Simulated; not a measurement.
**Single-point calculation, with input and output: HgPd**

- system: HgPd (2 atoms in the cell)
- method: DFT PBE, spin-orbit coupling, plane waves, PAW

The structure derives from an entry of the Crystallography Open Database. It belongs to a series of runs on one base structure; here: spin-orbit coupling: topological invariants.

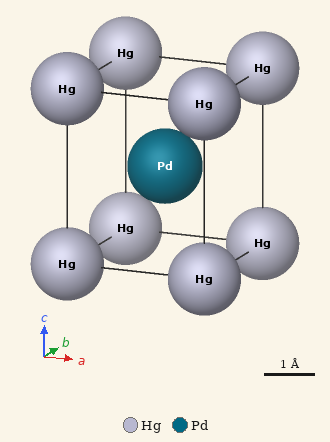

Fig. 1: The structure as given in the input (spheres-only view of the cell of the calculation, seen slightly off an axis). An atom can appear more than once, as a periodic image.

**The input**
```yaml
crystal:
  lattice:
    - [3.0299519212, 0.0, 0.0]
    - [0.0, 3.0299519212, 0.0]
    - [0.0, 0.0, 3.6919992248]
  atoms:
    - { symbol: Hg, position: [0.0, 0.0, 0.0] }
    - { symbol: Pd, position: [0.5, 0.5, 0.5] }
basis:
  ecutwfc: 420
  ecutrho_ratio: 4
kpoints:
  mp_grid: { grid: [6, 6, 6] }
hamiltonian:
  xc: pbe
scf:
  occupations: { method: gaussian, width: 0.05 }
output:
  forces: true
  stress: true
  eigenvalues: true
  populations: true
  topological_invariants: true
magnetization:
  noncollinear: true
  spin_orbit: true
```

Run on 4 threads of Arm Neoverse V1, 24 GiB of memory available, shared host.

Launch command:
```bash
dft run input.yaml --threads 4 --pin off --max-ram 9216MiB --backend cpu --events-out ev --progress --plain --runs-dir out
```

**Output**
```
band count auto-derived: 58 (N_el = 38.0; filled up to band 38; 46 without output.topological_invariants, output.pair_interaction, output.eigenstates.de_dk, output.active_space.bands or, under a hybrid functional, output.transmission)
Engine: dft, aarch64-unknown-linux-gnu
Pseudopotentials: kind: paw_fr
Pseudopotential: Hg, paw_fr, valence charge 20, recommended cutoff 420 eV (normal), Hg.paw#standard-fr
Pseudopotential: Pd, paw_fr, valence charge 18, recommended cutoff 420 eV (normal), Pd.paw#standard-fr
Functional definition: PBE
  parameter kappa = 0.804
  parameter beta = 0.06672455060314922
  exchange = pbe_x(kappa = kappa, mu = beta*pi^2/3)
  correlation = pbe_c(beta = beta)
non-collinear run that drives no moment, with spin-orbit: no starting moment large enough to seed its density (crystal.atoms[].spin), no starting occupations that ask for one, no magnetisation constraint and no magnetic field, so the semilocal B_xc is pinned to zero
Crystal: 2 atoms, lattice volume = 33.895 Å³
Basis set: ecut = 420 eV, 629 PW (Γ), exchange–correlation on 48×48×50 points (8 copies of the dense FFT grid, shifted against one another)
Bands: 58, of which v1, the nominal top of the filled ones, is band 38 counted from 1 (37 counted from 0)
Symmetry: 16 space group operations + 16 with time reversal
Magnetic group: BNS 123.340 (UNI 1000), of the structure as read, at distance tolerance 3.2e-5 Å
k-points: 40 of 216
Projection manifold: j_resolved (fully-relativistic pseudo-atomic orbitals)
Non-local potential: Hg, projectors of the file, l = 0: 3, l = 1: 4, l = 2: 4, l = 3: 2
Non-local potential: Pd, projectors of the file, l = 0: 2, l = 1: 4, l = 2: 4, l = 3: 2
PAW form: soft (Blöchl's): semilocal exchange-correlation on the pseudo side does not see the compensation charge
PAW one-centre angular grid: Hg, 590 points (default); XC on 64 Gauss nodes
PAW one-centre angular grid: Pd, 590 points (default); XC on 64 Gauss nodes
Initial density: superposition of atomic densities (chi_scale 0.1, normalization cell, long waves kept (reshape's long-wave potential 0.00 eV rms))
Initial wavefunctions: pseudopotential atomic-orbital guess
Functional: x = pbe(κ = 0.804, μ = 0.2195149727645171), c = pbe(β = 0.06672455060314922)
SCF iter   1: F=—  HF=-20831.162473 eV  |F-HF|=—  |Δ(HF+E_count)|=         —  Δρ=1.48e-1  dr2=1.00e1  dr2_m=0.00e0 (ungated)  ethr=3.10e-3  |M|=0.00e0 ∫|m|=0.00e0 μB  |m|>n=0.0e0 m-floor=0.0e0 τ_xc=0.0e0  β_m=0.30  ⟨swp⟩=5.8  Hψ=4711  notcnv=0  defer=272
preconditioner: auto → Kerker (q_TF=auto, 2.781 Å⁻¹)  [metal: Δε(μ)=0.049 eV  Ē_g=17.097 eV  σ=0.050 eV  W_gap=0.46  n_scr=14 (ndim 8)  ℏωp=29.9 eV  f_vac=0.000  D(μ)=1.49/eV (n_scr^D=14)]
spin=Noncollinear: Kerker preconditioning applied to the charge; magnetization (m_x, m_y, m_z) channels mix plain (no charge-response kernel on spin).
SCF iter   2: F=—  HF=-20829.654847 eV  |F-HF|=—  |Δ(HF+E_count)|=    1.51e0  Δρ=6.19e-2  dr2=1.76e0  dr2_m=0.00e0 (ungated)  ethr=3.10e-3  |M|=0.00e0 ∫|m|=0.00e0 μB  |m|>n=0.0e0 m-floor=0.0e0 τ_xc=0.0e0  β_m=0.40  ⟨swp⟩=2.1  Hψ=1704  notcnv=0  defer=566
preconditioner: auto → none  [insulator: Δε(μ)=0.056 eV  Ē_g=17.217 eV  σ=0.050 eV  W_gap=0.54  n_scr=14 (ndim 8)  ℏωp=29.9 eV  f_vac=0.000  D(μ)=1.93/eV (n_scr^D=18)  ε∞_Penn≈4.0]
SCF iter   3: F=—  HF=-20829.324881 eV  |F-HF|=—  |Δ(HF+E_count)|=   3.30e-1  Δρ=1.77e-2  dr2=6.22e-2  dr2_m=0.00e0 (ungated)  ethr=3.10e-3  |M|=0.00e0 ∫|m|=0.00e0 μB  |m|>n=0.0e0 m-floor=0.0e0 τ_xc=0.0e0  β_m=0.57  ⟨swp⟩=2.0  Hψ=1510  notcnv=0  defer=574
SCF iter   4: F=—  HF=-20829.333999 eV  |F-HF|=—  |Δ(HF+E_count)|=   9.12e-3  Δρ=7.09e-3  dr2=2.31e-2  dr2_m=0.00e0 (ungated)  ethr=1.64e-4  |M|=0.00e0 ∫|m|=0.00e0 μB  |m|>n=0.0e0 m-floor=0.0e0 τ_xc=0.0e0  β_m=0.50  ⟨swp⟩=2.1  Hψ=1618  notcnv=0  defer=570
SCF iter   5: F=—  HF=-20829.330860 eV  |F-HF|=—  |Δ(HF+E_count)|=   3.14e-3  Δρ=1.76e-3  dr2=1.26e-3  dr2_m=0.00e0 (ungated)  ethr=6.08e-5  |M|=0.00e0 ∫|m|=0.00e0 μB  |m|>n=0.0e0 m-floor=0.0e0 τ_xc=0.0e0  β_m=0.72  ⟨swp⟩=2.0  Hψ=1445  notcnv=0  defer=568
SCF iter   6: F=—  HF=-20829.330722 eV  |F-HF|=—  |Δ(HF+E_count)|=   1.37e-4  Δρ=4.10e-4  dr2=3.27e-5  dr2_m=0.00e0 (ungated)  ethr=3.32e-6  |M|=0.00e0 ∫|m|=0.00e0 μB  |m|>n=0.0e0 m-floor=0.0e0 τ_xc=0.0e0  β_m=0.69  ⟨swp⟩=2.0  Hψ=1071  notcnv=0  defer=568
SCF iter   7: F=—  HF=-20829.330723 eV  |F-HF|=—  |Δ(HF+E_count)|=   2.13e-7  Δρ=7.82e-5  dr2=7.67e-7  dr2_m=0.00e0 (ungated)  ethr=8.62e-8  |M|=0.00e0 ∫|m|=0.00e0 μB  |m|>n=0.0e0 m-floor=0.0e0 τ_xc=0.0e0  β_m=0.72  ⟨swp⟩=2.6  Hψ=1611  notcnv=0  defer=568
SCF iter   8: F=—  HF=-20829.330723 eV  |F-HF|=—  |Δ(HF+E_count)|=   2.60e-8  Δρ=2.70e-5  dr2=1.41e-7  dr2_m=0.00e0 (ungated)  ethr=2.63e-10  |M|=0.00e0 ∫|m|=0.00e0 μB  |m|>n=0.0e0 m-floor=0.0e0 τ_xc=0.0e0  β_m=0.81  ⟨swp⟩=10.7  Hψ=6128  notcnv=0
SCF iter   9: F=-20829.330723 eV  HF=-20829.330723 eV  |F-HF|=1.47e-9  |Δ(HF+E_count)|=   2.06e-8  Δρ=2.87e-6  dr2=2.14e-9  dr2_m=0.00e0 (ungated)  ethr=2.63e-10  |M|=0.00e0 ∫|m|=0.00e0 μB  |m|>n=0.0e0 m-floor=0.0e0 τ_xc=0.0e0  ⟨swp⟩=3.0  Hψ=2837  notcnv=0
Converged-ψ floor refinement (derivative, response, wavefunction or occupation consumer): ⟨swp⟩=6.6  Hψ=9621  notcnv=0
SCF 1 converged in 9 iterations: F = -20829.330723 eV  dr2 = 2.14e-9
  greatest PAW one-centre occupation: 1.000 electrons in one spin orbital (limit 2), on the Hg atom at site 0 (counted from 0), in its partial waves of l = 0
```

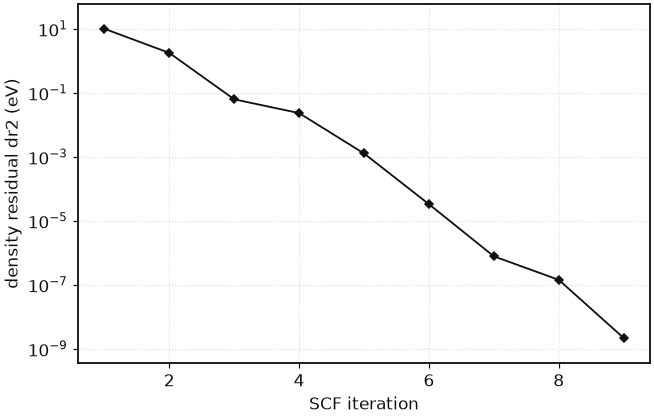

Fig. 2: Convergence of the self-consistent field: density residual dr2 against the SCF iteration. The residual falls at every step.

```
NSCF: frozen V_eff on 18 k-points
SCF converged after 9 iterations
Magnetization: |M| = 0.0000 μB,  M = (+0.0000, +0.0000, +0.0000) μB
Absolute magnetization: 0.0000 μB (∫|m|)
  site 0: m = (+0.0000, +0.0000, +0.0000) μB, |m| = 0.0000 μB  (R = 1.17 Å)
  site 1: m = (+0.0000, +0.0000, +0.0000) μB, |m| = 0.0000 μB  (R = 1.17 Å)
Free energy (F): -20829.330723 eV
Harris-Foulkes:  -20829.330723 eV  (|F-HF|=1.47e-9)
Internal energy: -20829.329042 eV  (E = F + TS)
E sigma→0 (E₀):  -20829.329883 eV
Entropy (-TS):   -0.001680 eV (-0.840 meV/atom)
Fermi energy:    19.780993 eV
--- Per-component energies (eV) ---
  E_band       = -447.554643
  E_kinetic    = 1120.405115
  E_local      = -3903.770350  (includes V_loc(G=0)·N_el)
  E_nonlocal   = 273.380895
  E_hartree    = 1650.708105
  E_xc         = -390.881512
  E_vxc        = -476.450808  (∫ρ·V_xc dr)
  E_paw        = -13725.854090  (= ΣΔE_a)
  E_vpaw       = -762.538228  (= ΣTr[D̂ρ^β])
  E_aug_tail   = 0.001123  (compensation charges beyond the density's cutoff)
  E_ewald      = -5853.318328
  E_smearing   = -0.001680  (= −TS)
  E_closure    = -0.000000  (closes the sum)
  Σ components = -20829.330723   (vs F -20829.330723, Δ=0.00e0)
--- Forces (eV/Å), atoms counted from 1 ---
  atom   1  Hg     0.00000000    -0.00000000     0.00000000
  atom   2  Pd     0.00000000     0.00000000     0.00000000
  max |Σ_I F_I| component: 9.47e-30 eV/Å
--- Stress (GPa, compression-positive) ---
        7.390544       0.000000       0.000000
        0.000000       7.390544       0.000000
        0.000000       0.000000       8.243422
  P = ⅓ Tr σ = 7.6748 GPa (76.748 kbar)
--- Band table (eV; the first three rows and the last of 40) ---
  k-point 0: bands = ["-95.1941", "-95.1941", "-64.4749", "-64.4749", "-57.2672", "-57.2672", "-38.9896", "-38.9896", "-38.9878", "-38.9878", "-33.3087", "-33.3087", "-28.8617", "-28.8617", "-28.8169", "-28.8169", "10.0601", "10.0601", "10.8451", "10.8451", "11.0728", "11.0728", "12.7983", "12.7983", "12.9793", "12.9793", "13.7465", "13.7465", "16.3941", "16.3941", "17.0407", "17.0407", "18.0937", "18.0937", "18.1883", "18.1883", "18.5313", "18.5313", "22.2905", "22.2905", "27.3043", "27.3043", "28.3321", "28.3321", "28.3641", "28.3641", "34.7077", "34.7077", "34.7370", "34.7370", "36.1200", "36.1200", "37.3338", "37.3338", "37.5322", "37.5322", "39.8584", "39.8584"]
  k-point 1: bands = ["-95.1941", "-95.1941", "-64.4748", "-64.4748", "-57.2672", "-57.2672", "-38.9901", "-38.9901", "-38.9877", "-38.9877", "-33.3092", "-33.3092", "-28.8635", "-28.8635", "-28.8170", "-28.8170", "10.3324", "10.3324", "10.8865", "10.8865", "11.2548", "11.2548", "12.8722", "12.8722", "13.0222", "13.0222", "13.7805", "13.7805", "16.2742", "16.2742", "16.8948", "16.8948", "17.8358", "17.8358", "18.0318", "18.0318", "18.3969", "18.3969", "20.5900", "20.5900", "27.8767", "27.8767", "29.1251", "29.1251", "30.8260", "30.8260", "34.4866", "34.4866", "34.8441", "34.8441", "36.0355", "36.0355", "37.0497", "37.0497", "37.5108", "37.5108", "37.9338", "37.9338"]
  k-point 2: bands = ["-95.1941", "-95.1941", "-64.4747", "-64.4747", "-57.2673", "-57.2673", "-38.9911", "-38.9911", "-38.9874", "-38.9874", "-33.3102", "-33.3102", "-28.8671", "-28.8671", "-28.8173", "-28.8173", "10.7944", "10.7944", "10.9722", "10.9722", "11.9362", "11.9362", "13.1183", "13.1183", "13.1538", "13.1538", "13.8537", "13.8537", "16.0256", "16.0256", "16.0855", "16.0855", "17.3386", "17.3386", "17.6405", "17.6405", "18.2442", "18.2442", "18.5105", "18.5105", "29.7269", "29.7269", "31.0958", "31.0958", "34.0564", "34.0564", "35.0168", "35.0168", "35.1118", "35.1118", "35.4995", "35.4995", "35.8016", "35.8016", "36.1868", "36.1868", "36.4867", "36.4867"]
  k-point 39: bands = ["-95.1918", "-95.1918", "-64.4651", "-64.4651", "-57.2772", "-57.2772", "-39.0427", "-39.0427", "-39.0034", "-39.0034", "-33.3434", "-33.3434", "-28.8949", "-28.8949", "-28.8840", "-28.8840", "11.0802", "11.0802", "11.2983", "11.2983", "12.4555", "12.4555", "13.7493", "13.7493", "14.2884", "14.2884", "15.3229", "15.3229", "15.5800", "15.5800", "15.7069", "15.7069", "18.0603", "18.0603", "18.8840", "18.8840", "21.4147", "21.4147", "24.5329", "24.5329", "25.6772", "25.6772", "26.1809", "26.1809", "26.3145", "26.3145", "26.6860", "26.6860", "27.2971", "27.2971", "27.4307", "27.4307", "43.1521", "43.1521", "43.1668", "43.1668", "43.9420", "43.9420"]
--- Löwdin populations: 2 sites ---
  site symbol       q [e]
     0     Hg     19.5320
     1     Pd     17.5926
  spilling = 0.023036 (of n_electrons = 38.000000)
--- Topological invariants of the lowest 38 bands, as many as the electrons (of this functional, at the state reached) ---
  no Z2 indices: the filled and the empty bands are not found separated everywhere
  by the parities at the time-reversal-invariant momenta: Z2 = 1;(000), z4 = 3, if the filled and the empty bands are apart between them
  bands 38 and 39 are not found separated in these cells of the mesh, within one of each symmetry-equivalent set of those that the search began with, neighbours on one line: 1
    smallest gap kept 3.42e-4 eV, known to 3.9e-4 eV, at k = (0.0000, 0.0002, 0.3826) in reciprocal vectors, cells: 1
  unless the bands touch there, this mesh does not resolve the cell: use a denser kpoints.mp_grid, a higher basis.ecutwfc or a larger scf.n_extra_bands
  smallest direct gap kept (no minimum is searched for): 3.42e-4 eV, known to 3.9e-4 eV, at k = (0.0000, 0.0002, 0.3826) in reciprocal vectors
  plane       ν
  k1 = 0      –   in a cell that reaches it, or an image of one, bands 38 and 39 are not found separated: smallest gap kept 3.42e-4 eV, known to 3.9e-4 eV, at k = (0.0000, 0.0002, 0.3826) in reciprocal vectors
  k1 = 1/2    0
  k2 = 0      –   in a cell that reaches it, or an image of one, bands 38 and 39 are not found separated: smallest gap kept 3.42e-4 eV, known to 3.9e-4 eV, at k = (0.0000, 0.0002, 0.3826) in reciprocal vectors
  k2 = 1/2    0
  k3 = 0      1
  k3 = 1/2    0
```

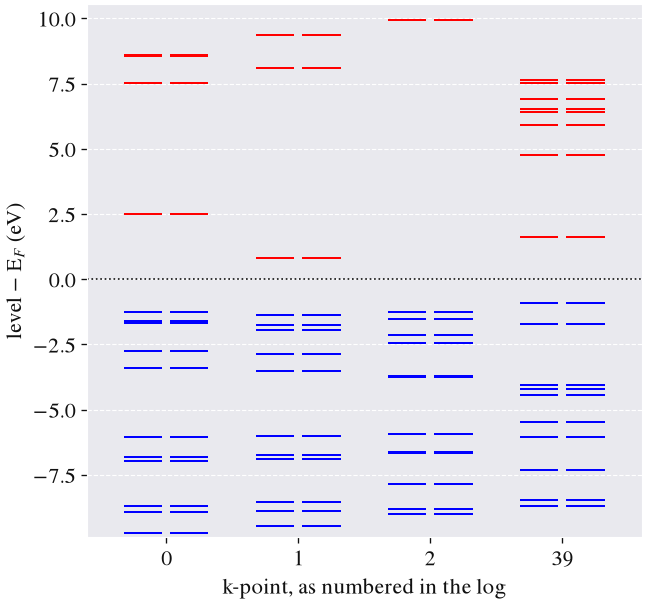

Fig. 3: Kohn–Sham levels near the Fermi level (dotted) at the few k-points that the log prints; levels within 0.02 eV of each other stand side by side. The system is metallic on the full mesh.

**Key numbers**

| quantity | value |
| --- | --- |
| outcome | converged |
| space group (tolerance 0.01 Å) | P4/mmm (123) |
| electrons treated | 38 |
| free energy | −20829.3307 eV |
| Fermi energy | 19.781 eV |
| gap on the k-point mesh | none (metallic) |
| net moment of the cell | 0.00 μB |
| integrated absolute moment | 0.00 μB |
| pressure | 7.67 GPa |
| largest force (length of the vector) | under 0.001 eV/Å |
| wall time | 37 s (CPU time 2.2 min) |
| peak memory | 0.9 GiB |

**Remarks**

The cell is under a pressure of 7.7 GPa at this level, so it is not at its equilibrium volume.
